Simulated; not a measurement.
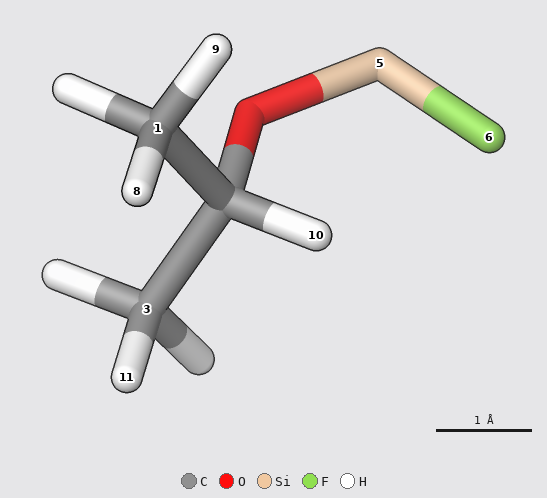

*The input geometry (stick view, seen at a tilt; atoms are numbered from 1 in the order of the input).*

Bond lengths as drawn: C–C 1.51 Å, C–H 1.09 to 1.10 Å, C–O 1.43 Å, F–Si 1.62 Å and O–Si 1.63 Å.

## Molecular dynamics, with input and output: C3H7FOSi

- system: C3H7FOSi
- method: RKS revPBE-d4/def2-SVP

The geometry comes from this level: PBE0-D4/def2-TZVP. Figures and captions count atoms from 1; the log counts them from 0 in places.

The input
```yaml
crystal:
  periodic: [false, false, false]
  atoms:
    - {symbol: C, position_ang: [-0.331576, -1.118507, 0.904343]}
    - {symbol: C, position_ang: [0.126813, 0.053101, 0.064215]}
    - {symbol: C, position_ang: [0.459196, -0.343333, -1.357383]}
    - {symbol: O, position_ang: [-0.926033, 1.021749, 0.028256]}
    - {symbol: Si, position_ang: [-1.038831, 2.568320, 0.518056]}
    - {symbol: F, position_ang: [0.436965, 2.853441, 1.130585]}
    - {symbol: H, position_ang: [-1.227619, -1.568583, 0.470695]}
    - {symbol: H, position_ang: [0.450758, -1.879313, 0.952747]}
    - {symbol: H, position_ang: [-0.563254, -0.799614, 1.922212]}
    - {symbol: H, position_ang: [1.004642, 0.514363, 0.529235]}
    - {symbol: H, position_ang: [1.261613, -1.084467, -1.366679]}
    - {symbol: H, position_ang: [-0.417811, -0.774606, -1.845606]}
    - {symbol: H, position_ang: [0.785639, 0.522747, -1.935977]}
basis:
  gaussian: {orbitals: def2-SVP}
hamiltonian: {xc: {name: revPBE}, dispersion: d4}
md: {timestep: 0.5 fs, n_steps: 20, ensemble: nve, temperature: 700, initial_velocities: maxwell_boltzmann, seed: 441}
```

Machine: 4 threads of Intel Xeon @ 2.50GHz, 180 GiB of memory available, shared host.

Command:
```bash
dft run in.yaml --threads 4 --pin off --events-out ev --progress --plain --max-ram 11315MiB
```

What the program printed
```
Functional definition: revPBE
  name "revPBE"
  cite "Zhang & Yang, Phys. Rev. Lett. 80, 890 (1998) doi:10.1103/PhysRevLett.80.890"
  cite "Perdew, Burke & Ernzerhof, Phys. Rev. Lett. 77, 3865 (1996) doi:10.1103/PhysRevLett.77.3865"
  parameter kappa = 1.245
  parameter beta = 0.06672455060314922
  exchange = pbe_x(kappa = kappa, mu = beta*pi^2/3)
  correlation = pbe_c(beta = beta)
1367 factors; their error is unknown
mean field evaluation 1: about -15842.8597 eV, gradient 7.6e1 eV
mean field evaluation 2: about -15789.1573 eV, gradient 1.6e2 eV
mean field evaluation 4: about -15855.6122 eV, gradient 1.1e1 eV
mean field evaluation 8: about -15855.8523 eV, gradient 1.7e-1 eV
mean field evaluation 16: about -15855.7633 eV, gradient 1.8e-3 eV
mean field -15855.76330867 eV, -582.6885541712 hartree, gradient 5.3e-5 eV, S^2 0.000000; 0 other end points of the search recorded, 0 dependent functions left out
the calculation of the forces begins
reference -15855.76335572 eV, -582.6885559004 hartree; 28, 28 occupied and 95, 95 virtual orbitals, 1367 factors
md step     0: t =     0.00 fs  T =   700.0 K  F+E_penalty+E_count = -15856.67071812 eV  E_kin = 0.995302 eV  conserved = -15855.67541613 eV  (29 SCF iters)
these checks for a lower state are left out or cut short: starts, cluster_reference, orbital_swaps, neighbouring_geometries, increment
1367 factors; their error is unknown
mean field -15855.73910895 eV, -582.6876648480 hartree, gradient 2.7e-5 eV, S^2 0.000000; 0 other end points of the search recorded, 0 dependent functions left out
[... from here on the field's lines of each further geometry are left out, up to the last ...]
md step     1: t =     0.50 fs  T =   683.5 K  F+E_penalty+E_count = -15856.64703444 eV  E_kin = 0.971810 eV  conserved = -15855.67522479 eV  (31 SCF iters, 3 dispersion substeps)
md step     2: t =     1.00 fs  T =   650.7 K  F+E_penalty+E_count = -15856.59993461 eV  E_kin = 0.925153 eV  conserved = -15855.67478146 eV  (31 SCF iters, 3 dispersion substeps)
md step     3: t =     1.50 fs  T =   606.2 K  F+E_penalty+E_count = -15856.53614301 eV  E_kin = 0.861867 eV  conserved = -15855.67427631 eV  (31 SCF iters, 3 dispersion substeps)
md step     4: t =     2.00 fs  T =   555.4 K  F+E_penalty+E_count = -15856.46350474 eV  E_kin = 0.789641 eV  conserved = -15855.67386391 eV  (31 SCF iters, 3 dispersion substeps)
md step     5: t =     2.50 fs  T =   502.9 K  F+E_penalty+E_count = -15856.38862554 eV  E_kin = 0.715031 eV  conserved = -15855.67359478 eV  (32 SCF iters, 3 dispersion substeps)
md step     6: t =     3.00 fs  T =   451.9 K  F+E_penalty+E_count = -15856.31599702 eV  E_kin = 0.642567 eV  conserved = -15855.67343017 eV  (32 SCF iters, 3 dispersion substeps)
md step     7: t =     3.50 fs  T =   404.5 K  F+E_penalty+E_count = -15856.24847005 eV  E_kin = 0.575168 eV  conserved = -15855.67330169 eV  (32 SCF iters, 3 dispersion substeps)
md step     8: t =     4.00 fs  T =   362.2 K  F+E_penalty+E_count = -15856.18821119 eV  E_kin = 0.515040 eV  conserved = -15855.67317096 eV  (32 SCF iters, 3 dispersion substeps)
md step     9: t =     4.50 fs  T =   326.5 K  F+E_penalty+E_count = -15856.13727690 eV  E_kin = 0.464228 eV  conserved = -15855.67304926 eV  (32 SCF iters, 3 dispersion substeps)
md step    10: t =     5.00 fs  T =   298.6 K  F+E_penalty+E_count = -15856.09748593 eV  E_kin = 0.424507 eV  conserved = -15855.67297938 eV  (32 SCF iters, 3 dispersion substeps)
md step    11: t =     5.50 fs  T =   279.1 K  F+E_penalty+E_count = -15856.06984044 eV  E_kin = 0.396843 eV  conserved = -15855.67299746 eV  (32 SCF iters, 3 dispersion substeps)
md step    12: t =     6.00 fs  T =   267.9 K  F+E_penalty+E_count = -15856.05403543 eV  E_kin = 0.380933 eV  conserved = -15855.67310221 eV  (32 SCF iters, 3 dispersion substeps)
md step    13: t =     6.50 fs  T =   263.9 K  F+E_penalty+E_count = -15856.04852237 eV  E_kin = 0.375279 eV  conserved = -15855.67324309 eV  (32 SCF iters, 3 dispersion substeps)
md step    14: t =     7.00 fs  T =   265.8 K  F+E_penalty+E_count = -15856.05128208 eV  E_kin = 0.377943 eV  conserved = -15855.67333958 eV  (32 SCF iters, 3 dispersion substeps)
md step    15: t =     7.50 fs  T =   272.7 K  F+E_penalty+E_count = -15856.06100693 eV  E_kin = 0.387677 eV  conserved = -15855.67332958 eV  (32 SCF iters, 3 dispersion substeps)
md step    16: t =     8.00 fs  T =   284.7 K  F+E_penalty+E_count = -15856.07797130 eV  E_kin = 0.404748 eV  conserved = -15855.67322337 eV  (32 SCF iters, 3 dispersion substeps)
md step    17: t =     8.50 fs  T =   302.9 K  F+E_penalty+E_count = -15856.10378389 eV  E_kin = 0.430654 eV  conserved = -15855.67312984 eV  (32 SCF iters, 3 dispersion substeps)
md step    18: t =     9.00 fs  T =   328.1 K  F+E_penalty+E_count = -15856.13972154 eV  E_kin = 0.466516 eV  conserved = -15855.67320574 eV  (31 SCF iters, 3 dispersion substeps)
md step    19: t =     9.50 fs  T =   359.3 K  F+E_penalty+E_count = -15856.18443040 eV  E_kin = 0.510887 eV  conserved = -15855.67354358 eV  (33 SCF iters, 3 dispersion substeps)
the calculation of the forces begins
reference -15855.32338966 eV, -582.6723874458 hartree; 28, 28 occupied and 95, 95 virtual orbitals, 1367 factors
1367 factors; their error is unknown
mean field evaluation 192: about -15855.4053 eV, gradient 1.9e-1 eV
mean field -15855.32334358 eV, -582.6723857523 hartree, gradient 1.4e-5 eV, S^2 0.000000; 1 other end points of the search recorded, 0 dependent functions left out
the calculation of the forces begins
reference -15855.32338966 eV, -582.6723874458 hartree; 28, 28 occupied and 95, 95 virtual orbitals, 1367 factors
md step    20: t =    10.00 fs  T =   392.8 K  F+E_penalty+E_count = -15856.23262999 eV  E_kin = 0.558551 eV  conserved = -15855.67407916 eV  (31 SCF iters, 3 dispersion substeps)
```

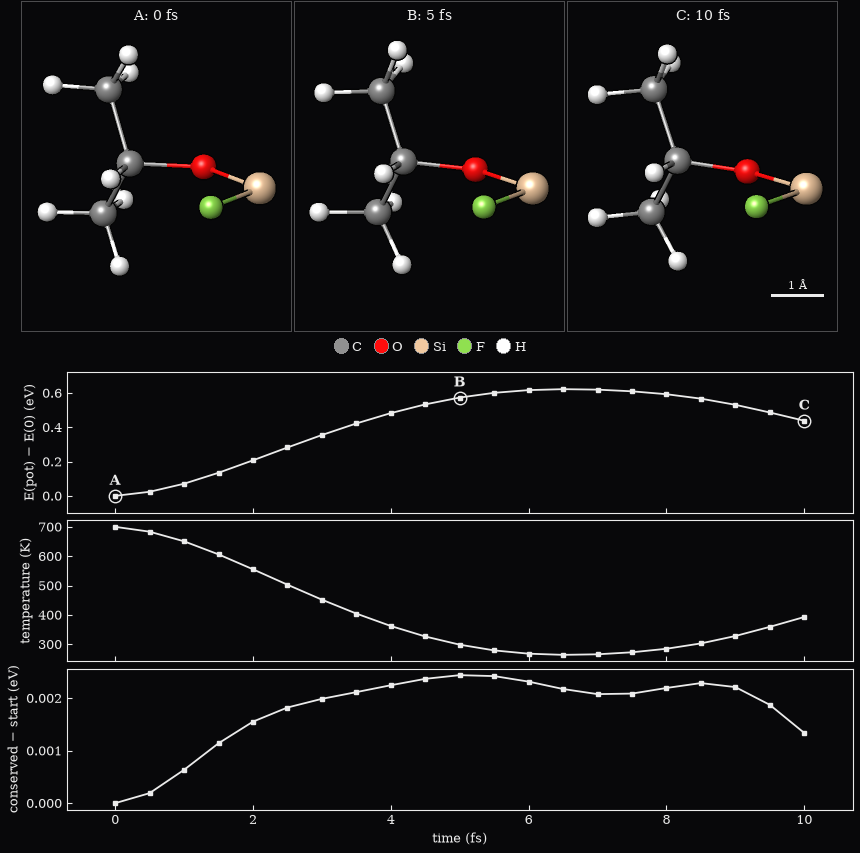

*Frames of the molecular dynamics (ball-and-stick, seen at a tilt) above the curves, on which the letters mark them.*

The trajectory kept here has 21 frames over 10 fs. The temperature starts at 700 K, ranges from 264 to 700 K and averages 301 K over the second half. The potential energy ends 0.438 eV above its first value. The conserved quantity stays within 0.0024 eV. After an unweighted best fit of the last frame on the first, the root-mean-square displacement is 0.14 Å.

```
Total energy: -15856.23267607 eV, -582.7058031050 hartree
Atom 0 at    -0.327692    -1.139253     0.899279 Å, force     0.190246    -0.966581     0.972844 eV/Å
Atom 1 at     0.064186     0.025727     0.080395 Å, force     1.565025     0.194507    -0.466537 eV/Å
Atom 2 at     0.408110    -0.341283    -1.345058 Å, force     0.808671     0.843365     0.323923 eV/Å
Atom 3 at    -0.840560     1.054205    -0.011157 Å, force    -2.122838    -0.364011    -0.097135 eV/Å
Atom 4 at    -1.057622     2.566733     0.498562 Å, force    -0.011119     1.703989     0.563740 eV/Å
Atom 5 at     0.452329     2.860718     1.163479 Å, force    -0.028540     0.124107     0.097187 eV/Å
Atom 6 at    -1.233413    -1.703328     0.637452 Å, force    -0.070188    -0.207960    -0.578547 eV/Å
Atom 7 at     0.606740    -1.738995     0.890040 Å, force    -0.406573    -0.646362    -0.050300 eV/Å
Atom 8 at    -0.447195    -0.888900     1.951509 Å, force    -0.155887     0.451047     0.720948 eV/Å
Atom 9 at     0.978841     0.413073     0.604533 Å, force    -0.001027     0.081939    -0.415670 eV/Å
Atom 10 at     1.343831    -0.863080    -1.303846 Å, force     1.155519    -0.686192    -0.366153 eV/Å
Atom 11 at    -0.297876    -0.937677    -1.879456 Å, force    -1.210925    -0.843269    -0.365529 eV/Å
Atom 12 at     0.529082     0.590300    -1.904202 Å, force     0.287638     0.315422    -0.338771 eV/Å
Dipole moment:     0.039588    -0.375448    -0.062355 e Å
```

Trajectory as extended XYZ (Å, eV, eV/Å), 8 of the 21 frames kept, from step=0 to step=20
```
13
Properties=species:S:1:pos:R:3:forces:R:3 step=0 time_fs=0.0 energy=-15856.67072 temperature=700.0
C    -0.3316   -1.1185    0.9043    0.0565   0.0679  -0.0242
C     0.1268    0.0531    0.0642   -0.0384  -0.1349  -0.0583
C     0.4592   -0.3433   -1.3574    0.0177   0.0315   0.0836
O    -0.9260    1.0217    0.0283   -0.2981  -1.0668  -0.4700
Si   -1.0388    2.5683    0.5181   -1.4986   1.2404  -0.0985
F     0.4370    2.8534    1.1306    1.3670   0.2539   0.5639
H    -1.2276   -1.5686    0.4707   -0.4540  -0.2318  -0.2029
H     0.4508   -1.8793    0.9527    0.3800  -0.3941   0.0389
H    -0.5633   -0.7996    1.9222   -0.1262   0.1536   0.5215
H     1.0046    0.5144    0.5292    0.4623   0.2267   0.2392
H     1.2616   -1.0845   -1.3667    0.4028  -0.3710  -0.0266
H    -0.4178   -0.7746   -1.8456   -0.4342  -0.2124  -0.2604
H     0.7856    0.5227   -1.9360    0.1631   0.4372  -0.3061
13
Properties=species:S:1:pos:R:3:forces:R:3 step=3 time_fs=1.5 energy=-15856.53614 temperature=606.2
C    -0.3270   -1.1158    0.8928   -0.6164   0.1716   1.2721
C     0.1161    0.0436    0.0681   -0.5307   0.2223  -0.3904
C     0.4492   -0.3386   -1.3491    0.0731  -1.3259  -0.6977
O    -0.9090    1.0316    0.0243   -0.6421  -1.2773  -0.5341
Si   -1.0392    2.5641    0.5147   -1.4390   1.5704   0.0248
F     0.4360    2.8537    1.1340    1.3056   0.2663   0.5640
H    -1.2480   -1.5725    0.5386   -0.4018  -0.4630  -0.5988
H     0.4897   -1.8148    0.9524    0.6162  -1.0066  -0.0485
H    -0.5657   -0.8428    1.9427    0.1717   0.3065  -0.0125
H     0.9700    0.4935    0.5514    1.0388   0.4204   0.3328
H     1.3007   -1.0813   -1.3309   -0.4410   0.4531  -0.2374
H    -0.4238   -0.8064   -1.9007    0.4638   0.1679   0.5838
H     0.7204    0.5355   -1.9401    0.4018   0.4943  -0.2582
13
Properties=species:S:1:pos:R:3:forces:R:3 step=6 time_fs=3.0 energy=-15856.31600 temperature=451.9
C    -0.3236   -1.1130    0.8835   -1.0663  -0.6819   2.2940
C     0.1046    0.0346    0.0713   -0.2749   0.9091  -0.4023
C     0.4394   -0.3361   -1.3422    0.3697  -1.6581  -1.4871
O    -0.8928    1.0397    0.0196   -0.9572  -1.4088  -0.5682
Si   -1.0406    2.5610    0.5113   -1.2961   1.8344   0.1590
F     0.4366    2.8543    1.1380    1.1607   0.2658   0.5302
H    -1.2762   -1.5859    0.5940    0.1551  -0.3895  -0.7386
H     0.5407   -1.7709    0.9511    0.1562  -0.9619  -0.1406
H    -0.5645   -0.8794    1.9631    0.4107   0.4524  -0.4891
H     0.9566    0.4812    0.5801    0.9114   0.2677   0.0699
H     1.3310   -1.0690   -1.3003   -0.9175   0.8780  -0.4371
H    -0.4205   -0.8349   -1.9437    0.8825   0.3831   1.1423
H     0.6636    0.5582   -1.9493    0.4655   0.1097   0.0676
13
Properties=species:S:1:pos:R:3:forces:R:3 step=9 time_fs=4.5 energy=-15856.13728 temperature=326.5
C    -0.3220   -1.1114    0.8783   -1.0653  -1.8588   2.8568
C     0.0926    0.0273    0.0738    0.4876   1.6244  -0.2107
C     0.4302   -0.3365   -1.3378    0.6638  -1.1357  -1.9170
O    -0.8780    1.0460    0.0142   -1.2425  -1.4292  -0.5521
Si   -1.0431    2.5594    0.5080   -1.0826   2.0033   0.2890
F     0.4385    2.8552    1.1427    0.9490   0.2526   0.4661
H    -1.3009   -1.6074    0.6336    0.7834  -0.1751  -0.7798
H     0.5945   -1.7471    0.9467   -0.6816  -0.5816  -0.2233
H    -0.5547   -0.9063    1.9735    0.5029   0.5837  -0.6460
H     0.9621    0.4742    0.6099    0.3205  -0.0745  -0.4114
H     1.3423   -1.0385   -1.2790   -0.8688   0.8280  -0.5704
H    -0.3992   -0.8556   -1.9627    0.7643   0.3431   1.2682
H     0.6167    0.5830   -1.9569    0.4692  -0.3802   0.4305
13
Properties=species:S:1:pos:R:3:forces:R:3 step=11 time_fs=5.5 energy=-15856.06984 temperature=279.1
C    -0.3220   -1.1121    0.8776   -0.8856  -2.4153   2.9079
C     0.0850    0.0239    0.0752    0.9977   1.8914  -0.1099
C     0.4248   -0.3379   -1.3368    0.7794  -0.4942  -1.8575
O    -0.8690    1.0490    0.0102   -1.4204  -1.3643  -0.5092
Si   -1.0452    2.5592    0.5060   -0.9102   2.0531   0.3663
F     0.4403    2.8560    1.1461    0.7822   0.2374   0.4100
H    -1.3089   -1.6242    0.6508    1.0312  -0.0551  -0.7899
H     0.6234   -1.7388    0.9412   -1.1360  -0.3673  -0.2502
H    -0.5422   -0.9174    1.9729    0.4733   0.6478  -0.5340
H     0.9704    0.4692    0.6256   -0.0629  -0.2577  -0.6852
H     1.3394   -1.0083   -1.2714   -0.5298   0.5580  -0.6055
H    -0.3756   -0.8652   -1.9605    0.4117   0.1569   1.0920
H     0.5911    0.5957   -1.9574    0.4696  -0.5906   0.5652
13
Properties=species:S:1:pos:R:3:forces:R:3 step=14 time_fs=7.0 energy=-15856.05128 temperature=265.8
C    -0.3233   -1.1168    0.8809   -0.4726  -2.6422   2.4661
C     0.0752    0.0217    0.0772    1.5334   1.8078  -0.0890
C     0.4177   -0.3407   -1.3380    0.8262   0.6842  -1.2083
O    -0.8571    1.0521    0.0035   -1.6773  -1.1383  -0.4020
Si   -1.0489    2.5602    0.5031   -0.6221   2.0306   0.4604
F     0.4439    2.8573    1.1516    0.5115   0.2061   0.3121
H    -1.3024   -1.6502    0.6624    1.0339   0.0161  -0.7716
H     0.6457   -1.7326    0.9286   -1.4202  -0.2363  -0.2331
H    -0.5155   -0.9224    1.9633    0.3108   0.6937  -0.0763
H     0.9810    0.4569    0.6364   -0.3984  -0.3543  -0.8811
H     1.3274   -0.9542   -1.2708    0.3662  -0.0904  -0.5682
H    -0.3347   -0.8779   -1.9387   -0.4494  -0.3631   0.4688
H     0.5610    0.6041   -1.9481    0.4583  -0.6140   0.5221
13
Properties=species:S:1:pos:R:3:forces:R:3 step=17 time_fs=8.5 energy=-15856.10378 temperature=302.9
C    -0.3255   -1.1261    0.8886   -0.0349  -2.1144   1.6363
C     0.0682    0.0227    0.0790    1.7246   1.1748  -0.2167
C     0.4122   -0.3422   -1.3413    0.8060   1.4692  -0.2351
O    -0.8475    1.0537   -0.0036   -1.9201  -0.7803  -0.2588
Si   -1.0532    2.5627    0.5006   -0.3165   1.9044   0.5250
F     0.4480    2.8589    1.1574    0.2358   0.1672   0.2054
H    -1.2743   -1.6761    0.6574    0.6119  -0.0582  -0.7012
H     0.6383   -1.7320    0.9110   -1.1623  -0.3441  -0.1569
H    -0.4821   -0.9125    1.9523    0.0700   0.6520   0.4980
H     0.9837    0.4373    0.6287   -0.3757  -0.2262  -0.7828
H     1.3232   -0.9020   -1.2823    1.2211  -0.6622  -0.4631
H    -0.3034   -0.8985   -1.9071   -1.2636  -0.9136  -0.2341
H     0.5407    0.5999   -1.9280    0.4037  -0.2686   0.1840
13
Properties=species:S:1:pos:R:3:forces:R:3 step=20 time_fs=10.0 energy=-15856.23263 temperature=392.8
C    -0.3277   -1.1393    0.8993    0.1902  -0.9666   0.9728
C     0.0642    0.0257    0.0804    1.5650   0.1945  -0.4665
C     0.4081   -0.3413   -1.3451    0.8087   0.8434   0.3239
O    -0.8406    1.0542   -0.0112   -2.1228  -0.3640  -0.0971
Si   -1.0576    2.5667    0.4986   -0.0111   1.7040   0.5637
F     0.4523    2.8607    1.1635   -0.0285   0.1241   0.0972
H    -1.2334   -1.7033    0.6375   -0.0702  -0.2080  -0.5785
H     0.6067   -1.7390    0.8900   -0.4066  -0.6464  -0.0503
H    -0.4472   -0.8889    1.9515   -0.1559   0.4510   0.7209
H     0.9788    0.4131    0.6045   -0.0010   0.0819  -0.4157
H     1.3438   -0.8631   -1.3038    1.1555  -0.6862  -0.3662
H    -0.2979   -0.9377   -1.8795   -1.2109  -0.8433  -0.3655
H     0.5291    0.5903   -1.9042    0.2876   0.3154  -0.3388
```

Key numbers

| quantity | value |
| --- | --- |
| outcome | finished |
| mean temperature over the second half | 301 K |
| trajectory | 20 steps, 10 fs |
| ensemble | nve |
| temperature in the input | 700 K |
| time step | 0.5 fs |
| potential energy (last step) | −15856.2327 eV |
| mean-field energy (last step) | −15855.3234 eV |
| dispersion energy (last step) | −0.9093 eV |
| SCF solution under orbital rotations (last step) | stable |
| largest force (length of the vector) (last step) | 2.156 eV/Å |
| dipole moment (last step) | 1.84 D |
| wall time | 60 s (CPU time 3.5 min) |
| peak memory | 0.18 GiB |

Remarks

So short a trajectory is not equilibrated.
